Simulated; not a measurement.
**Al2O3: density, localisation and related maps**

Input

```
crystal:
  lattice:
    - [2.8499, 0.0, 0.0]
    - [-1.42495, 2.4680857982, 0.0]
    - [0.0, 0.0, 7.5641]
  atoms:
    - { symbol: Al, position: [0.0, 0.0, 0.1965477898] }
    - { symbol: Al, position: [0.0, 0.0, 0.8034522102] }
    - { symbol: O, position: [0.3333333333, 0.6666666667, 0.2931655293] }
    - { symbol: O, position: [0.6666666667, 0.3333333333, 0.0] }
    - { symbol: O, position: [0.3333333333, 0.6666666667, 0.7068344707] }
basis:
  ecutwfc: 520.0
kpoints:
  mp_grid: { grid: [9, 9, 4] }
hamiltonian:
  xc: lda
  pseudopotentials: { kind: paw, paw: { folder: soft_1 } }
  dispersion: d3bj
scf:
  occupations: { method: gaussian, width: 0.05 }
output:
  forces: true
  stress: true
  eigenvalues: true
  write_density: true
  write_potential: true
  elf: true
  volumetric_format: npy
```

Command:

```sh
dft run input.yaml --threads 1 --pin off --max-ram 2048MiB --backend cpu --events-out ev --progress --plain --runs-dir out
```

Below, planes, directions and counts refer to the conventional cell (a = 2.85 Å, b = 2.85 Å, c = 7.56 Å, α = 90.00°, β = 90.00°, γ = 120.00°).

Space group P-6m2; a structure from a database of computed crystals, not necessarily the ambient phase; not relaxed (largest force 1.3 eV/Å); computed pressure about −14 GPa in this cell; PAW files of the earlier set (soft_1).

The calculation used an electronic-structure code, DFT LDA+D3(BJ), scalar-relativistic, plane waves, PAW.

Core electrons are frozen (PAW), and the valence fields are smoothed inside the atomic spheres.

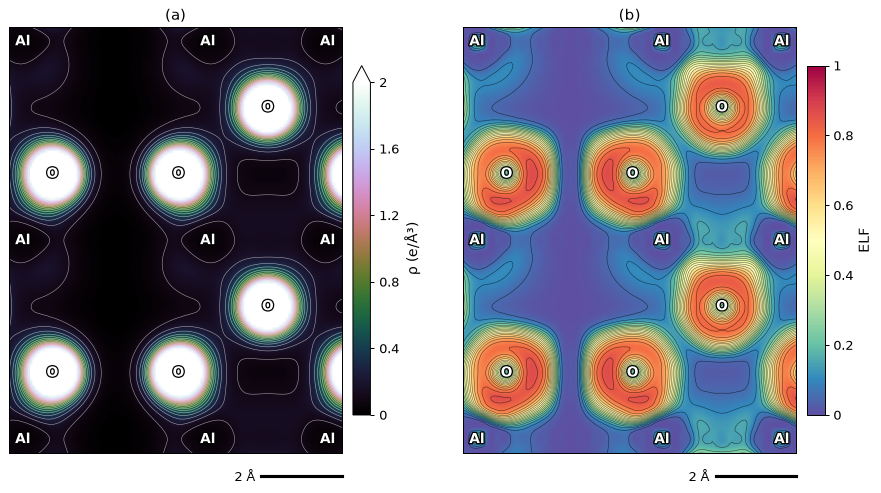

Figure 1. (a) valence electron density; (b) electron localisation function on the (110) plane of the conventional cell.

Q: Read the bonding off the picture.

A:
- The plane passes through Al and O nuclei.
- Al–O (1.80 Å): ρ at the midpoint is about 0.74 e/Å³; the ELF peaks at about 0.85 in the valence shell of O, 0.7 Å from its nucleus, and is about 0.80 at the midpoint.
- Between the atoms the lowest density in this plane is 0.006 e/Å³.
- The ELF also peaks beside O, away from the bonds: lone-pair regions.

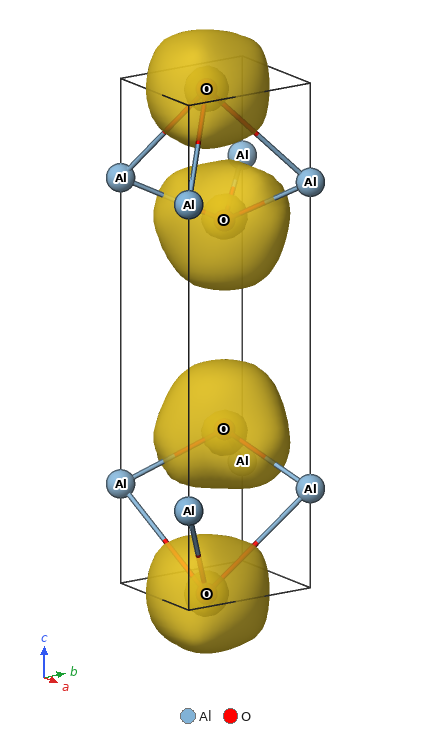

Figure 2. Isosurface of the ELF at 0.65 (yellow), seen slightly off an axis. Only the valence region is drawn (cores and ρ < 0.01 e/Å³ removed). Sticks mark near contacts.

Q: Identify the bonds, lone pairs and shells in this picture.

A: At this value the surface marks out two regions on O in which the atom's valence shell and bonds are merged and one region wrapped around O (its valence shell), counted in one cell of 5 atoms. Any copies at cell faces, edges or corners count once.

Q: Metal or insulator at this level of theory?

A: It is gapped, with a Kohn–Sham gap of 4.5 eV on the k-point mesh (the band edges may lie off the mesh, which would make the gap smaller).

The LDA+D3(BJ) single point behind this (5 atoms in its input) took 11 s (wall time) on one thread of Arm Neoverse N1, with a peak memory of 0.32 GiB. The host was shared, so the time is rough. The program was a development build.
